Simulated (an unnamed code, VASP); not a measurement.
# CdS: VASP beside the unnamed code, part 2 of 2

Wanted: the spread between two codes on one cell, functional and k mesh.  The structure shown is the end of the VASP relaxation below.

VASP 6.6.1 and the unnamed code.

So far: The starting structure; VASP: relaxation, PBE.

## 3. The unnamed code: single point, PBE

Level of this step: the unnamed code beside VASP: Kohn-Sham DFT, plane waves, PBE (unnamed code).

The unnamed code runs on its default PAW (the set named soft_2) files.

The same cell, functional, mesh and smearing now go to the unnamed code, which takes its cutoff from its data sets.

input.yaml

```yaml
crystal:
  lattice:
    - [8.23072293, 0.0, 0.0]
    - [-4.11536147, 7.12801515, 0.0]
    - [0.0, 0.0, 22.20022321]
  atoms:
    - { symbol: S, position: [0.5, 0.0, 0.36801432] }
    - { symbol: S, position: [0.5, 0.5, 0.36801432] }
    - { symbol: S, position: [0.0, 0.0, 0.36801432] }
    - { symbol: S, position: [0.0, 0.5, 0.36801432] }
    - { symbol: S, position: [0.66666667, 0.83333333, 0.53803315] }
    - { symbol: S, position: [0.66666667, 0.33333333, 0.53803315] }
    - { symbol: S, position: [0.16666667, 0.83333333, 0.53803315] }
    - { symbol: S, position: [0.16666667, 0.33333333, 0.53803315] }
    - { symbol: Cd, position: [0.16666667, 0.83333333, 0.40585379] }
    - { symbol: Cd, position: [0.16666667, 0.33333333, 0.40585379] }
    - { symbol: Cd, position: [0.66666667, 0.83333333, 0.40585379] }
    - { symbol: Cd, position: [0.66666667, 0.33333333, 0.40585379] }
    - { symbol: Cd, position: [0.33333333, 0.66666667, 0.55032708] }
    - { symbol: Cd, position: [0.33333333, 0.16666667, 0.55032708] }
    - { symbol: Cd, position: [0.83333333, 0.66666667, 0.55032708] }
    - { symbol: Cd, position: [0.83333333, 0.16666667, 0.55032708] }
hamiltonian:
  xc: pbe
  pseudopotentials: { kind: paw }
kpoints:
  mp_grid: { grid: [2, 2, 1] }
scf:
  occupations: { method: gaussian, width: 0.05 }
  n_extra_bands: 8
efield:
  axis: 3
  dipole_correction: true
  ramp_width: 0.04
output:
  forces: true
  eigenvalues: true
  write_density: true
  write_potential: true
  elf: true
  volumetric_format: npy
```

The run is started by

```console
dft run input.yaml --threads 8 --pin off --max-ram 18432MiB --backend cpu --events-out ev --progress --plain --runs-dir out
```

Numbers of over 12 decimals in the logs are rounded to 6 here.

Log:

```text
scf.n_extra_bands = 8 over 104 filled bands (N_el = 208.0): the run solves 112 bands
Engine: dft, aarch64-unknown-linux-gnu
Pseudopotentials: kind: paw
Pseudopotential: S, paw, valence charge 6, recommended cutoff 420 eV (normal), S.paw
Pseudopotential: Cd, paw, valence charge 20, recommended cutoff 420 eV (normal), Cd.paw
Functional definition: PBE
  parameter kappa = 0.804
  parameter beta = 0.066725
  exchange = pbe_x(kappa = kappa, mu = beta*pi^2/3)
  correlation = pbe_c(beta = beta)
Crystal: 16 atoms, lattice volume = 1302.459 Å³
Basis set: ecut = 420 eV, 25521 PW (Γ), exchange–correlation on 120×120×300 points (8 copies of the dense FFT grid, shifted against one another)
Bands: 112, of which v1, the nominal top of the filled ones, is band 104 counted from 1 (103 counted from 0)
Symmetry: 24 space group operations
Space group: P3m1 (ITA 156), of the structure as read, at distance tolerance 1.1e-4 Å
k-points: 2 of 4
Non-local potential: S, projectors of the file, l = 0: 2, l = 1: 2, l = 2: 2
Non-local potential: Cd, projectors of the file, l = 0: 3, l = 1: 2, l = 2: 2, l = 3: 1
PAW form: soft (Blöchl's): semilocal exchange-correlation on the pseudo side does not see the compensation charge
PAW one-centre angular grid: S, 110 points (default); XC on 64 Gauss nodes
PAW one-centre angular grid: Cd, 590 points (default); XC on 64 Gauss nodes
Initial density: superposition of atomic densities (neutral atoms: chi_scale 0, normalization atom), corrected by the library's trained network
Initial wavefunctions: pseudopotential atomic-orbital guess
Functional: x = pbe(κ = 0.804, μ = 0.219515), c = pbe(β = 0.066725)
SCF iter   1: F=—  HF=-73257.726023 eV  |F-HF|=—  |Δ(HF+E_count)|=         —  Δρ=8.96e-4  dr2=6.25e-2  ethr=1.77e-3  p=0.975 e·Å  D=1.35e-1 V/Å  ΔV_dip=-3.01 eV  dr2_dipole=3.02e-2  V_vac-E_F(+/−)=3.29/6.30 eV  ⟨swp⟩=7.5  Hψ=1043  notcnv=0
efield: sawtooth ramp at fractional position 0.9392 (placed from the atoms, in the widest stretch of the axis that holds none; the zero of the levels goes with the place), width 0.0400; the density the first Hamiltonian is built on has a dipole p = 0.975 e·Å; the dipole correction subtracts the counter field D = 1.35e-1 V/Å, which shifts the + side's vacuum level by -3.01 eV against the − side's; the planar-averaged density in the ramp window peaks in size at 2.8e-6 e/Å³
preconditioner: auto → LDOS  [metal: Δε(μ)=0.044 eV  Ē_g=9.209 eV  σ=0.050 eV  W_gap=0.45  n_scr=188 (ndim 8)  ℏωp=12.3 eV  f_vac=0.664  D(μ)=12.88/eV (n_scr^D=50)  β→1.0]
SCF iter   2: F=—  HF=-73257.730304 eV  |F-HF|=—  |Δ(HF+E_count)|=   4.28e-3  Δρ=6.61e-4  dr2=9.22e-3  ethr=3.00e-5  p=1.095 e·Å  D=1.52e-1 V/Å  ΔV_dip=-3.38 eV  dr2_dipole=2.34e-4  V_vac-E_F(+/−)=3.13/6.50 eV  ⟨swp⟩=2.5  Hψ=472  notcnv=0  defer=7
SCF iter   3: F=—  HF=-73257.729611 eV  |F-HF|=—  |Δ(HF+E_count)|=   6.93e-4  Δρ=2.97e-4  dr2=2.30e-3  ethr=4.43e-6  p=1.094 e·Å  D=1.52e-1 V/Å  ΔV_dip=-3.37 eV  dr2_dipole=5.14e-4  V_vac-E_F(+/−)=3.11/6.49 eV  ⟨swp⟩=2.0  Hψ=354  notcnv=0  defer=7
SCF iter   4: F=—  HF=-73257.729269 eV  |F-HF|=—  |Δ(HF+E_count)|=   3.42e-4  Δρ=8.80e-5  dr2=2.55e-4  ethr=1.11e-6  p=1.104 e·Å  D=1.53e-1 V/Å  ΔV_dip=-3.40 eV  dr2_dipole=8.35e-5  V_vac-E_F(+/−)=3.09/6.50 eV  ⟨swp⟩=2.0  Hψ=344  notcnv=0  defer=7
SCF iter   5: F=—  HF=-73257.729236 eV  |F-HF|=—  |Δ(HF+E_count)|=   3.36e-5  Δρ=5.56e-5  dr2=6.77e-5  ethr=1.23e-7  p=1.110 e·Å  D=1.54e-1 V/Å  ΔV_dip=-3.42 eV  dr2_dipole=9.91e-8  V_vac-E_F(+/−)=3.08/6.50 eV  ⟨swp⟩=2.0  Hψ=362  notcnv=0  defer=7
SCF iter   6: F=—  HF=-73257.729586 eV  |F-HF|=—  |Δ(HF+E_count)|=   3.51e-4  Δρ=1.24e-5  dr2=4.13e-6  ethr=3.25e-8  p=1.112 e·Å  D=1.54e-1 V/Å  ΔV_dip=-3.43 eV  dr2_dipole=8.99e-8  V_vac-E_F(+/−)=3.07/6.50 eV  ⟨swp⟩=2.0  Hψ=360  notcnv=0  defer=7
SCF iter   7: F=—  HF=-73257.729588 eV  |F-HF|=—  |Δ(HF+E_count)|=   1.93e-6  Δρ=5.10e-6  dr2=5.41e-7  ethr=1.99e-9  p=1.112 e·Å  D=1.55e-1 V/Å  ΔV_dip=-3.43 eV  dr2_dipole=6.24e-8  V_vac-E_F(+/−)=3.07/6.50 eV  ⟨swp⟩=2.0  Hψ=362  notcnv=0  defer=7
SCF iter   8: F=-73257.729589 eV  HF=-73257.729589 eV  |F-HF|=1.67e-7  |Δ(HF+E_count)|=   1.56e-7  Δρ=1.29e-6  dr2=3.44e-8  ethr=4.81e-11  p=1.112 e·Å  D=1.55e-1 V/Å  ΔV_dip=-3.43 eV  dr2_dipole=2.59e-9  V_vac-E_F(+/−)=3.07/6.50 eV  ⟨swp⟩=15.5  Hψ=1769  notcnv=0
SCF 1 converged in 8 iterations: F = -73257.729589 eV  dr2 = 3.44e-8
  greatest PAW one-centre occupation: 1.000 electrons in one spin orbital (limit 2), on the Cd atom at site 15 (counted from 0), in its partial waves of l = 0
WARN: The input density's exchange-correlation potential varies sharply where the density is thin. Do not read a vacuum level from v_tot or v_xc, or from such a field of the output density. On a cell that repeats whose density bears no net charge and no dipole along the vacuum's axis use v_es (v_loc + v_h of the components); under efield.dipole_correction with no amplitude use v_es + v_field, which holds any external [...]
SCF converged after 8 iterations
Free energy (F): -73257.729589 eV
Harris-Foulkes:  -73257.729589 eV  (|F-HF|=1.67e-7)
Internal energy: -73257.710811 eV  (E = F + TS)
E sigma→0 (E₀):  -73257.720200 eV
Entropy (-TS):   -0.018777 eV (-1.174 meV/atom)
Fermi energy:    -0.970360 eV
Dipole field:    D = 0.154480 V/Å  (p = 1.111923 e·Å, saw-weighted, corrected)
Work function:   Φ+ = 3.0730 eV   Φ− = 6.5025 eV
Levels:          The Fermi level and band energies are counted from a zero that moves with the ramp; work functions are not
--- Per-component energies (eV) ---
  E_band       = -5900.610612
  E_kinetic    = 4890.352003
  E_local      = -162702.993654  (includes V_loc(G=0)·N_el)
  E_nonlocal   = 495.604424
  E_hartree    = 79126.184542
  E_xc         = -2187.803381
  E_vxc        = -2467.984289  (∫ρ·V_xc dr)
  E_paw        = -37467.700738  (= ΣΔE_a)
  E_vpaw       = -4358.749213  (= ΣTr[D̂ρ^β])
  E_aug_tail   = 0.000119  (compensation charges beyond the density's cutoff)
  E_efield     = 0.085885  (sawtooth field / dipole correction)
  E_vefield    = -9.197955  (∫n·V_field dr)
  E_ewald      = 44588.559988
  E_smearing   = -0.018777  (= −TS)
  E_closure    = -0.000000  (closes the sum)
  Σ components = -73257.729589   (vs F -73257.729589, Δ=0.00e0)
--- Forces (eV/Å), atoms counted from 1 ---
  atom   1  S      0.00000000     0.00000000     0.66179918
  atom   2  S      0.00000000     0.00000000     0.66179918
  atom   3  S      0.00000000     0.00000000     0.66179918
  atom   4  S      0.00000000     0.00000000     0.66179918
  atom   5  S      0.00000000     0.00000000     0.01394260
  atom   6  S      0.00000000     0.00000000     0.01394260
  atom   7  S      0.00000000     0.00000000     0.01394260
  atom   8  S      0.00000000     0.00000000     0.01394260
  atom   9  Cd    -0.00000000    -0.00000000    -0.67607431
  atom  10  Cd    -0.00000000    -0.00000000    -0.67607431
  atom  11  Cd    -0.00000000    -0.00000000    -0.67607431
  atom  12  Cd    -0.00000000    -0.00000000    -0.67607431
  atom  13  Cd    -0.00000000    -0.00000000     0.00033494
  atom  14  Cd    -0.00000000    -0.00000000     0.00033494
  atom  15  Cd    -0.00000000     0.00000000     0.00033494
  atom  16  Cd    -0.00000000    -0.00000000     0.00033494
  max |Σ_I F_I| component: 9.64e-6 eV/Å
--- Band table (eV) ---
  k-point 0: bands = [... 100 lower, -1.8378, -1.8378, -0.9916, -0.9916, -0.9746, 0.7169, 0.7169, 0.7169, ... 4 higher]
  k-point 1: bands = [... 100 lower, -1.7259, -1.7259, -1.5254, -1.5254, 0.3285, 0.3285, 1.0738, 1.0738, ... 4 higher]
```

Elapsed: 6.7 s, on 8 threads of Arm Neoverse N1, shared host; peak memory 1.8 GiB.

The column dr2 measures how far the density is from self-consistency, as an energy; F and HF (Harris–Foulkes) agree once it is small.

## 4. Comparison

Known differences besides the PAW data sets themselves: the data sets hold 208 valence electrons in the unnamed code (default PAW (the set named soft_2) files) and 144 in VASP; the cutoff is 420 eV in the unnamed code and 400 eV in VASP (PREC = Normal, projectors in real space); VASP leaves aspherical gradient terms in its spheres out (LASPH is not set), the unnamed code keeps them. Total energies have different zeros and are not compared.

Forces on 10 of the 16 atoms, picked by the larger force of the two programs (eV/Å; atoms numbered as in POSCAR):

```csv
atom,"unnamed code x, y, z","VASP x, y, z"
S1,"0.000, 0.000, 0.662","0.000, 0.000, 0.644"
S2,"0.000, 0.000, 0.662","0.000, 0.000, 0.644"
S3,"0.000, 0.000, 0.662","0.000, 0.000, 0.644"
S4,"0.000, 0.000, 0.662","0.000, 0.000, 0.644"
S6,"0.000, 0.000, 0.014","0.000, 0.000, 0.000"
S8,"0.000, 0.000, 0.014","0.000, 0.000, 0.000"
Cd9,"0.000, 0.000, -0.676","0.000, 0.000, -0.646"
Cd10,"0.000, 0.000, -0.676","0.000, 0.000, -0.646"
Cd11,"0.000, 0.000, -0.676","0.000, 0.000, -0.646"
Cd12,"0.000, 0.000, -0.676","0.000, 0.000, -0.646"
```

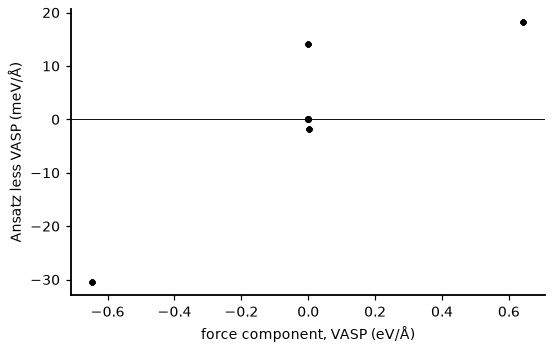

Difference of the force components against their size.

The forces differ by 11 meV/Å r.m.s., which is 4.2 % of the r.m.s. force of 0.26 eV/Å (both taken over all components, held atoms included).

## 5. Outcome

| Property | Result |
| --- | --- |
| r.m.s. force difference (single point, PBE) | 4.2 % of the r.m.s. force |

In words: The r.m.s. force difference is 4.2 % of the r.m.s. force (single point, PBE), beyond the 3 % picked in this series as the mark of a large difference. Differences of this kind measure data sets and numerical settings, not the functional's error against experiment.

[Lines on the potential files, build, host, timing and source positions are cut from VASP's logs without a mark.]

[Logs are printed without paths, hosts, clocks, repeated set-up lines and the standing remarks that a program may print on its own settings, such as how far it seeks lower states.]

[Hosts, paths, dates, database ids (printed as entryN), source tags and the programs' standing remarks are cut or masked in the printed files.]
